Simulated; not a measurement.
## LiMgBN2 (I-4m2): G0W0 levels on several kinds of atomic data

How far do the atomic datasets move the G0W0 levels of LiMgBN2 (I-4m2)?

Program: an electronic-structure code. Level of theory: G0W0 on PBE, plane waves, several kinds of atomic data. Results are calculated unless marked as measured.

## Step 1: The starting structure

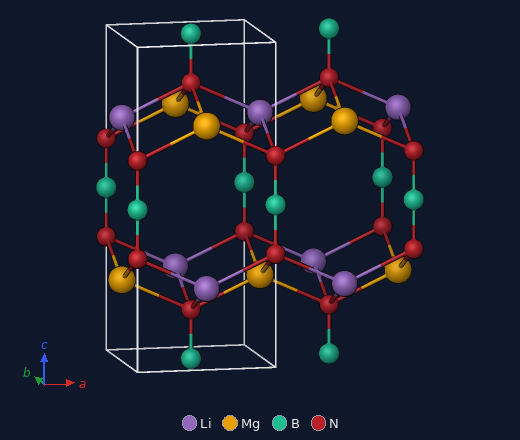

The cell as given, slightly off an axis (lithium purple, magnesium orange, boron teal, nitrogen red). 2×1×1 cells are drawn. This picture shows the conventional cell, with its axes. Some periodic images of atoms are drawn too.

The cell and positions are those that the Materials Project relaxed with its own functionals (PBE, PBE+U or r2SCAN), kept fixed.

## Step 2: PAW set soft_1 data

Now the one-shot GW correction: screening in the RPA, then the self-energy of the levels asked for. This step takes PAW set soft_1 files.

This step: G0W0 on PBE, plane waves, PAW; PAW set soft_1.

input.yaml

```yaml
crystal:
  lattice:
    - [-1.909656, 1.909656, 4.443522]
    - [1.909656, -1.909656, 4.443522]
    - [1.909656, 1.909656, -4.443522]
  atoms:
    - { symbol: Li, position: [0.25, 0.75, 0.5] }
    - { symbol: Mg, position: [0.75, 0.25, 0.5] }
    - { symbol: B, position: [0.5, 0.5, 0.0] }
    - { symbol: "N", position: [0.6512635, 0.6512635, 0.0] }
    - { symbol: "N", position: [0.3487365, 0.3487365, 0.0] }
kpoints:
  mp_grid: { grid: [4, 4, 4] }
hamiltonian:
  xc: pbe
  pseudopotentials: { kind: paw, paw: { folder: soft_1 } }
scf:
  occupations: { method: fixed }
gw:
  n_empty_bands: 270
  ecut_chi: 150.0
  qp_bands: [v6, c3]
  qp_kpoints: [[0, 0, 0]]
  screening: { model: contour_deformation }
```

Command:

```sh
$ dft run input.yaml --threads 2 --pin off --max-ram 73728MiB --backend cuda --events-out ev --progress --plain --runs-dir out --devices 1 --max-vram 13GiB
```

Numbers of over 12 decimals in the logs are rounded to 6 here.

Log:

```text
GPUs: using 1 of 1 available (devices: 1).
Engine: dft, x86_64-unknown-linux-gnu
Pseudopotentials: kind: paw
Pseudopotential: Li, paw, valence charge 3, recommended cutoff 420 eV (normal), soft_1/Li.paw
Pseudopotential: Mg, paw, valence charge 10, recommended cutoff 420 eV (normal), soft_1/Mg.paw
Pseudopotential: B, paw, valence charge 3, recommended cutoff 420 eV (normal), soft_1/B.paw
Pseudopotential: N, paw, valence charge 5, recommended cutoff 420 eV (normal), soft_1/N.paw
Functional definition: PBE
  parameter kappa = 0.804
  parameter beta = 0.066725
  exchange = pbe_x(kappa = kappa, mu = beta*pi^2/3)
  correlation = pbe_c(beta = beta)
device memory: the entry about to start is reckoned to put 0.6 GiB on a device that reports 53.3 GiB free (of which the cap on the GPU budget leaves the run 13.0 GiB)
GPU FFT provider: cuFFT
GPU libraries: cuBLAS 13.8.2, cuFFT 12.4.0, cuSOLVER 12.3.4
Crystal: 5 atoms, lattice volume = 64.818 Å³
Basis set: ecut = 420 eV, 1283 PW (Γ)
Bands: 18, of which v1, the nominal top of the filled ones, is band 13 counted from 1 (12 counted from 0)
Symmetry: 8 space group operations
Space group: I-4m2 (ITA 119), of the structure as read, at distance tolerance 4.0e-5 Å
k-points: 13 of 64 (time reversal used)
Non-local potential: Li, projectors of the file, l = 0: 3, l = 1: 2, l = 2: 1
Non-local potential: Mg, projectors of the file, l = 0: 3, l = 1: 2, l = 2: 1
Non-local potential: B, projectors of the file, l = 0: 2, l = 1: 2, l = 2: 1
Non-local potential: N, projectors of the file, l = 0: 2, l = 1: 2, l = 2: 1
PAW form: soft (Blöchl's): semilocal exchange-correlation on the pseudo side does not see the compensation charge
PAW one-centre angular grid: Li, 110 points (default); XC on 96 Gauss nodes
PAW one-centre angular grid: Mg, 110 points (default); XC on 64 Gauss nodes
PAW one-centre angular grid: B, 110 points (default); XC on 64 Gauss nodes
PAW one-centre angular grid: N, 110 points (default); XC on 64 Gauss nodes
Initial density: superposition of atomic densities (chi_scale 0.1, normalization cell, long waves kept (reshape's long-wave potential 0.02 eV rms))
Initial wavefunctions: pseudopotential atomic-orbital guess
GPU buffer pool allocated for 46656 grid points (all kernels)
GPU transforms: local potential and band sums: pruned to the plane-wave sphere, on 36×36×36
Functional: x = pbe(κ = 0.804, μ = 0.219515), c = pbe(β = 0.066725)
SCF iter   1: F=—  HF=-3059.828739 eV  |F-HF|=—  |Δ(HF+E_count)|=         —  Δρ=1.03e-1  dr2=9.26e0  ethr=3.10e-3  ⟨swp⟩=4.9  Hψ=1114  notcnv=0  defer=33
preconditioner: auto → none  [insulator: Δε(μ)=4.483 eV  Ē_g=13.482 eV  n_scr=14 (ndim 8)  ℏωp=18.4 eV  f_vac=0.001  ε∞_Penn≈2.9]
SCF iter   2: F=—  HF=-3057.702986 eV  |F-HF|=—  |Δ(HF+E_count)|=    2.13e0  Δρ=7.17e-2  dr2=2.56e0  ethr=3.10e-3  ⟨swp⟩=3.0  Hψ=610  notcnv=0  defer=33
SCF iter   3: F=—  HF=-3057.079879 eV  |F-HF|=—  |Δ(HF+E_count)|=   6.23e-1  Δρ=1.94e-2  dr2=2.24e-1  ethr=3.10e-3  ⟨swp⟩=2.0  Hψ=483  notcnv=0  defer=22
SCF iter   4: F=—  HF=-3057.061656 eV  |F-HF|=—  |Δ(HF+E_count)|=   1.82e-2  Δρ=4.12e-3  dr2=1.31e-2  ethr=8.63e-4  ⟨swp⟩=2.7  Hψ=357  notcnv=0  defer=38
SCF iter   5: F=—  HF=-3057.062337 eV  |F-HF|=—  |Δ(HF+E_count)|=   6.81e-4  Δρ=1.08e-3  dr2=4.64e-4  ethr=5.05e-5  ⟨swp⟩=2.0  Hψ=341  notcnv=0  defer=39
SCF iter   6: F=—  HF=-3057.062853 eV  |F-HF|=—  |Δ(HF+E_count)|=   5.15e-4  Δρ=2.23e-4  dr2=2.25e-5  ethr=1.78e-6  ⟨swp⟩=2.0  Hψ=339  notcnv=0  defer=39
SCF iter   7: F=—  HF=-3057.062891 eV  |F-HF|=—  |Δ(HF+E_count)|=   3.81e-5  Δρ=2.59e-5  dr2=2.36e-7  ethr=8.66e-8  ⟨swp⟩=2.0  Hψ=340  notcnv=0  defer=24
SCF iter   8: F=-3057.062891 eV  HF=-3057.062891 eV  |F-HF|=3.90e-9  |Δ(HF+E_count)|=   5.68e-7  Δρ=2.67e-6  dr2=3.47e-9  ethr=3.85e-10  ⟨swp⟩=9.3  Hψ=969  notcnv=0
SCF 1 converged in 8 iterations: F = -3057.062891 eV  dr2 = 3.47e-9
[...]
device memory: the entry about to start is reckoned to put 0.7 GiB on a device that reports 53.3 GiB free (of which the cap on the GPU budget leaves the run 13.0 GiB)
NSCF: frozen V_eff on 13 k-points, pencils in batches of 32, up to order 72
[...]
device memory: the entry about to start is reckoned to put 3.2 GiB on a device that reports 52.6 GiB free (of which the cap on the GPU budget leaves the run 13.0 GiB)
NSCF: frozen V_eff on 13 k-points
G₀W₀ screening: q 1/13
[... further progress lines ...]
device memory: the entry about to start is reckoned to put 0.4 GiB on a device that reports 51.7 GiB free (of which the cap on the GPU budget leaves the run 13.0 GiB)
NSCF: frozen V_eff on 1 k-points
device memory: the entry about to start is reckoned to put 0.4 GiB on a device that reports 51.7 GiB free (of which the cap on the GPU budget leaves the run 13.0 GiB)
NSCF: frozen V_eff on 1 k-points
SCF converged after 8 iterations
Free energy (F): -3057.062891 eV
Harris-Foulkes:  -3057.062891 eV  (|F-HF|=3.90e-9)
Internal energy: -3057.062891 eV  (E = F + TS)
E sigma→0 (E₀):  -3057.062891 eV
Fermi energy:    3.106347 eV
--- Per-component energies (eV) ---
  E_band       = -480.579851
  E_kinetic    = 394.447160
  E_local      = -2696.334790  (includes V_loc(G=0)·N_el)
  E_nonlocal   = 254.509442
  E_hartree    = 952.789278
  E_xc         = -187.445334
  E_vxc        = -235.021234  (∫ρ·V_xc dr)
  E_paw        = -659.439857  (= ΣΔE_a)
  E_vpaw       = -103.759669  (= ΣTr[D̂ρ^β])
  E_aug_tail   = 0.001976  (compensation charges beyond the density's cutoff)
  E_ewald      = -1115.590766
  E_smearing   = -0.000000  (= −TS)
  E_closure    = 0.000000  (closes the sum)
  Σ components = -3057.062891   (vs F -3057.062891, Δ=0.00e0)
--- Band table (eV; the first three rows and the last of 13) ---
  k-point 0: bands = [... 9 lower, 0.9916, 0.9916, 1.7562, 1.7562, 5.7095, 9.1880, 10.9449, 10.9449, ... 1 higher]
  k-point 1: bands = [... 9 lower, 0.0738, 0.5576, 1.4570, 2.3855, 7.5948, 9.8052, 9.9578, 10.9127, ... 1 higher]
  k-point 2: bands = [... 9 lower, -0.1695, 0.1532, 1.1923, 2.6661, 8.2108, 8.7538, 9.8111, 10.8812, ... 1 higher]
  k-point 12: bands = [... 9 lower, 0.2031, 0.2031, 3.1063, 3.1063, 6.6507, 9.4442, 9.6612, 9.6612, ... 1 higher]
--- G₀W₀: contour deformation, 7 samples at zero and on the imaginary axis and 2 off it, 64 q-points, 270 empty bands' worth ---
  eigenvalues of the whole cell's RPA ε∞ on this k-mesh (on a slab, of 1 + 4πα/V) = 2.6423, 2.6423, 3.5161; static W/v taken at q = 0 is 0.348889
    ik  band        ε_KS         Σx   Σc(E_QP)       V_xc       Z   E_QP_lin       E_QP  E_QP is
     0     8     -1.6547   -21.7902     4.3035   -15.8830  0.7338    -3.3178    -3.2583  root
     0     9      0.5981   -22.7699     3.7802   -17.6268  0.7590    -0.7937    -0.7648  root
     0    10      0.9916   -19.7248     3.0059   -15.3469  0.7582    -0.4147    -0.3803  root
     0    11      0.9916   -19.7248     3.0059   -15.3469  0.7582    -0.4147    -0.3803  root
     0    12      1.7562   -19.8009     2.9071   -15.5063  0.7656     0.3384     0.3687  root
     0    13      1.7562   -19.8009     2.9071   -15.5063  0.7656     0.3384     0.3687  root
     0    14      5.7095    -5.3289    -3.2441    -9.0572  0.8365     6.1957     6.1937  root
     0    15      9.1880    -3.7919    -3.7249    -8.1445  0.8320     9.8201     9.8157  root
     0    16     10.9449    -7.3711    -4.8489   -13.6200  0.7769    12.3773    12.3449  root
```

It took 20 s on 1 × NVIDIA H100 80GB HBM3 (shared by 6 runs) with 2 threads of AMD EPYC 7R13 (Zen 3), shared host; peak memory 1.1 GiB.

Reading the cycles: dr2 is the Hartree energy of the density residual (eV), the measure of convergence; HF is the Harris–Foulkes estimate of the energy, which meets the free energy F at convergence.

Numbers from this step:

| Quantity | Value |
| --- | --- |
| bands summed | 283 |
| RPA ε∞ on this mesh (eigenvalues) | 2.642, 2.642, 3.516 |
| plane waves in the screening matrix | 269 |
| q-points in the mesh | 64 |
| least direct G0W0 gap on the computed points | 5.825 eV |

## Step 3: Hard PAW data

This step: G0W0 on PBE, plane waves, PAW.

input.yaml: that of step 2 with these lines changed.

```diff
@@ -15,3 +15,3 @@
   xc: pbe
-  pseudopotentials: { kind: paw, paw: { folder: soft_1 } }
+  pseudopotentials: { kind: paw, source: dft }
 scf:
```

Log:

```text
GPUs: using 1 of 1 available (devices: 1).
[...]
GPU FFT provider: cuFFT
GPU libraries: cuBLAS 13.8.2, cuFFT 12.4.0, cuSOLVER 12.3.4
Crystal: 5 atoms, lattice volume = 64.818 Å³
Basis set: ecut = 870 eV, 3773 PW (Γ)
Bands: 18, of which v1, the nominal top of the filled ones, is band 13 counted from 1 (12 counted from 0)
Symmetry: 8 space group operations
[...]
k-points: 13 of 64 (time reversal used)
[...]
GPU buffer pool allocated for 157464 grid points (all kernels)
[...]
SCF iter   1: F=—  HF=-3060.019459 eV  |F-HF|=—  |Δ(HF+E_count)|=         —  Δρ=1.11e-1  dr2=9.82e0  ethr=3.10e-3  ⟨swp⟩=4.8  Hψ=1184  notcnv=0  defer=35
[...]
SCF iter   8: F=-3057.079060 eV  HF=-3057.079060 eV  |F-HF|=1.82e-9  |Δ(HF+E_count)|=   7.90e-7  Δρ=4.74e-6  dr2=8.98e-9  ethr=3.85e-10  ⟨swp⟩=9.9  Hψ=1096  notcnv=0
SCF 1 converged in 8 iterations: F = -3057.079060 eV  dr2 = 8.98e-9
[...]
NSCF: frozen V_eff on 13 k-points, pencils in batches of 32, up to order 72
[...]
NSCF: frozen V_eff on 13 k-points
G₀W₀ screening: q 1/13
[... further progress lines ...]
[...]
SCF converged after 8 iterations
Free energy (F): -3057.079060 eV
[...]
Internal energy: -3057.079060 eV  (E = F + TS)
E sigma→0 (E₀):  -3057.079060 eV
Fermi energy:    3.076293 eV
[...]
--- Band table (eV; the first three rows and the last of 13) ---
  k-point 0: bands = [... 9 lower, 0.9634, 0.9634, 1.7247, 1.7247, 5.6811, 9.1502, 10.9227, 10.9227, ... 1 higher]
  k-point 1: bands = [... 9 lower, 0.0443, 0.5286, 1.4259, 2.3546, 7.5677, 9.7791, 9.9301, 10.8770, ... 1 higher]
  k-point 2: bands = [... 9 lower, -0.2001, 0.1237, 1.1615, 2.6352, 8.1815, 8.7275, 9.7850, 10.8483, ... 1 higher]
  k-point 12: bands = [... 9 lower, 0.1737, 0.1737, 3.0763, 3.0763, 6.6192, 9.4103, 9.6362, 9.6362, ... 1 higher]
[...]
bands read: the sum over 283 bands ends inside a degenerate multiplet in 1 slot, whose members it reads at an even weight; the widest, k=0: bands 283 to 284 (counted from 1) at 1/2 each
[...]
0     8     -1.6876   -21.7934     4.2936   -15.8929  0.7339    -3.3541    -3.2945  root
     0     9      0.5675   -22.7693     3.7686   -17.6316  0.7591    -0.8308    -0.8016  root
     0    10      0.9634   -19.7222     2.9963   -15.3451  0.7584    -0.4522    -0.4174  root
     0    11      0.9634   -19.7222     2.9963   -15.3451  0.7584    -0.4522    -0.4174  root
     0    12      1.7247   -19.7990     2.8950   -15.5078  0.7657     0.2977     0.3284  root
     0    13      1.7247   -19.7990     2.8950   -15.5078  0.7657     0.2977     0.3284  root
     0    14      5.6811    -5.3189    -3.2473    -9.0540  0.8366     6.1708     6.1688  root
     0    15      9.1502    -3.8088    -3.7361    -8.1794  0.8321     9.7892     9.7846  root
     0    16     10.9227    -7.3660    -4.8548   -13.6005  0.7769    12.3337    12.3024  root
```

Elapsed: 23 s, on 1 × NVIDIA H100 80GB HBM3 (shared by 6 runs) with 2 threads; peak memory 1.4 GiB; 30 s of CPU time.

This step gave:

```
bands summed                                 : 283
RPA ε∞ on this mesh (eigenvalues)            : 2.646, 2.646, 3.517
plane waves in the screening matrix          : 269
q-points in the mesh                         : 64
least direct G0W0 gap on the computed points : 5.840 eV
```

## Step 4: Norm-conserving data

This step: G0W0 on PBE, plane waves, norm-conserving pseudopotentials.

input.yaml: that of step 3 with these lines changed.

```diff
@@ -15,3 +15,3 @@
   xc: pbe
-  pseudopotentials: { kind: paw, source: dft }
+  pseudopotentials: { kind: nc }
 scf:
```

Log:

```text
GPUs: using 1 of 1 available (devices: 1).
[...]
GPU FFT provider: cuFFT
GPU libraries: cuBLAS 13.8.2, cuFFT 12.4.0, cuSOLVER 12.3.4
Crystal: 5 atoms, lattice volume = 64.818 Å³
Basis set: ecut = 1240 eV, 6433 PW (Γ)
Bands: 18, of which v1, the nominal top of the filled ones, is band 13 counted from 1 (12 counted from 0)
Symmetry: 8 space group operations
[...]
k-points: 13 of 64 (time reversal used)
[...]
0    11      0.9620   -19.7192     2.9978   -15.3475  0.7584    -0.4464    -0.4120  root
     0    12      1.7245   -19.8019     2.8994   -15.5083  0.7657     0.2997     0.3303  root
     0    13      1.7245   -19.8019     2.8994   -15.5083  0.7657     0.2997     0.3303  root
     0    14      5.6779    -5.3256    -3.2510    -9.0576  0.8366     6.1609     6.1589  root
     0    15      9.1491    -3.8059    -3.7405    -8.1772  0.8321     9.7843     9.7798  root
     0    16     10.9199    -7.3593    -4.8612   -13.6116  0.7769    12.3430    12.3111  root
[key lines of the parts left out:]
SCF converged after 8 iterations
Free energy (F): -2487.880517 eV
Fermi energy:    3.076564 eV
```

Wall time 23 s (1 × NVIDIA H100 80GB HBM3 (shared by 6 runs) with 2 threads); peak memory 1.5 GiB.

This step gave:

| Quantity | Value |
| --- | --- |
| bands summed | 283 |
| RPA ε∞ on this mesh (eigenvalues) | 2.647, 2.647, 3.523 |
| plane waves in the screening matrix | 269 |
| least direct G0W0 gap on the computed points | 5.829 eV |

## Step 5: All-electron data

This step: G0W0 on PBE, plane waves, all-electron datasets made for the crystal.

input.yaml: that of step 4 with these lines changed.

```diff
@@ -15,3 +15,3 @@
   xc: pbe
-  pseudopotentials: { kind: nc }
+  pseudopotentials: { kind: all_electron }
 scf:
```

Log:

```text
GPUs: using 1 of 1 available (devices: 1).
[...]
GPU FFT provider: cuFFT
GPU libraries: cuBLAS 13.8.2, cuFFT 12.4.0, cuSOLVER 12.3.4
Crystal: 5 atoms, lattice volume = 64.818 Å³
Basis set: ecut = 2805 eV, 21955 PW (Γ), exchange–correlation on 180×180×180 points (8 copies of the dense FFT grid, shifted against one another)
Bands: 22, of which v1, the nominal top of the filled ones, is band 17 counted from 1 (16 counted from 0)
[...]
0    15      1.0370   -19.7220     2.9879   -15.3479  0.7585    -0.3838    -0.3492  root
     0    16      1.7988   -19.7988     2.8923   -15.5083  0.7659     0.3698     0.4006  root
     0    17      1.7988   -19.7988     2.8923   -15.5083  0.7659     0.3698     0.4006  root
     0    18      5.7562    -5.3221    -3.2537    -9.0555  0.8368     6.2378     6.2359  root
     0    19      9.2243    -3.8080    -3.7437    -8.1795  0.8322     9.8565     9.8521  root
     0    20     10.9932    -7.3651    -4.8740   -13.6093  0.7770    12.3944    12.3634  root
[key lines of the parts left out:]
SCF converged after 8 iterations
Free energy (F): -9317.174438 eV
Fermi energy:    3.150626 eV
```

The job ended after 51 s (1 × NVIDIA H100 80GB HBM3 (shared by 6 runs) with 2 threads; peak memory 3 GiB).

Numbers from this step:

```
bands summed                                 : 287
RPA ε∞ on this mesh (eigenvalues)            : 2.647, 2.647, 3.521
plane waves in the screening matrix          : 269
least direct G0W0 gap on the computed points : 5.835 eV
```

## Step 6: The levels at Γ

PBE levels at Γ, in eV from the top filled level at Γ, which need not be the valence top:

| band | PAW set soft_1 | hard PAW | norm-conserving | all-electron |
| --- | --- | --- | --- | --- |
| v6 | -3.411 | -3.412 | -3.405 | -3.413 |
| v5 | -1.158 | -1.157 | -1.141 | -1.158 |
| v4 | -0.765 | -0.761 | -0.762 | -0.762 |
| v3 | -0.765 | -0.761 | -0.762 | -0.762 |
| v2 | 0.000 | 0.000 | 0.000 | 0.000 |
| v1 | 0.000 | 0.000 | 0.000 | 0.000 |
| c1 | 3.953 | 3.956 | 3.953 | 3.957 |
| c2 | 7.432 | 7.425 | 7.425 | 7.425 |
| c3 | 9.189 | 9.198 | 9.195 | 9.194 |

G0W0 levels at Γ, in eV from the top filled level at Γ, which need not be the valence top:

| band | PAW set soft_1 | hard PAW | norm-conserving | all-electron |
| --- | --- | --- | --- | --- |
| v6 | -3.627 | -3.623 | -3.616 | -3.627 |
| v5 | -1.134 | -1.130 | -1.111 | -1.134 |
| v4 | -0.749 | -0.746 | -0.742 | -0.750 |
| v3 | -0.749 | -0.746 | -0.742 | -0.750 |
| v2 | 0.000 | 0.000 | 0.000 | 0.000 |
| v1 | 0.000 | 0.000 | 0.000 | 0.000 |
| c1 | 5.825 | 5.840 | 5.829 | 5.835 |
| c2 | 9.447 | 9.456 | 9.450 | 9.451 |
| c3 | 11.976 | 11.974 | 11.981 | 11.963 |

Times are wall times on 1 × NVIDIA H100 80GB HBM3 (shared by 6 runs) with 2 threads of AMD EPYC 7R13 (Zen 3), shared host, good to a factor of about two.

| data | cutoff (eV) | plane waves | electrons | time | host memory (GiB) |
| --- | --- | --- | --- | --- | --- |
| PAW set soft_1 | 420 | 1283 | 26.0 | 20 s | 1.1 |
| hard PAW | 870 | 3773 | 26.0 | 23 s | 1.4 |
| norm-conserving | 1240 | 6433 | 26.0 | 23 s | 1.5 |
| all-electron | 2805 | 21955 | 34.0 | 51 s | 3.0 |

## Step 7: Results

| Property | Result |
| --- | --- |
| PAW set soft_1 | direct gap at Γ 5.82 eV (start 3.95 eV) |
| hard PAW | direct gap at Γ 5.84 eV (start 3.96 eV) |
| norm-conserving | direct gap at Γ 5.83 eV (start 3.95 eV) |
| all-electron | direct gap at Γ 5.84 eV (start 3.96 eV) |
| settings | 4×4×4 mesh, 270 empty bands, screening to 150 eV |

What this shows: Against the all-electron run, the direct G0W0 gap at Γ differs by −0.01 eV (PAW set soft_1), +0.01 eV (hard PAW) and −0.01 eV (norm-conserving), and the starting gap by −0.004, −0.001 and −0.004 eV. The largest difference in any level is +0.02 eV, for v5 on norm-conserving data. All runs share mesh, empty bands and screening cutoff, which are modest; harder data converge more slowly in bands, so part of the differences is basis error.

[Paths, hosts, dates, memory and timing lines, banners, echoed tables and standing remarks are left out of the program output.]

[Logs are printed without paths, hosts, clocks, repeated set-up lines and the standing remarks that a program may print on its own settings, such as how far it seeks lower states.]

[Runs of the session that timed out or met a known fault of the program may be left out.]

[Cells called generated may have been cut or substituted from an entry of the Crystallography Open Database or the Materials Project.]

[Hosts, paths, dates, database ids (printed as entryN), source tags and the programs' standing remarks are cut or masked in the printed files.]
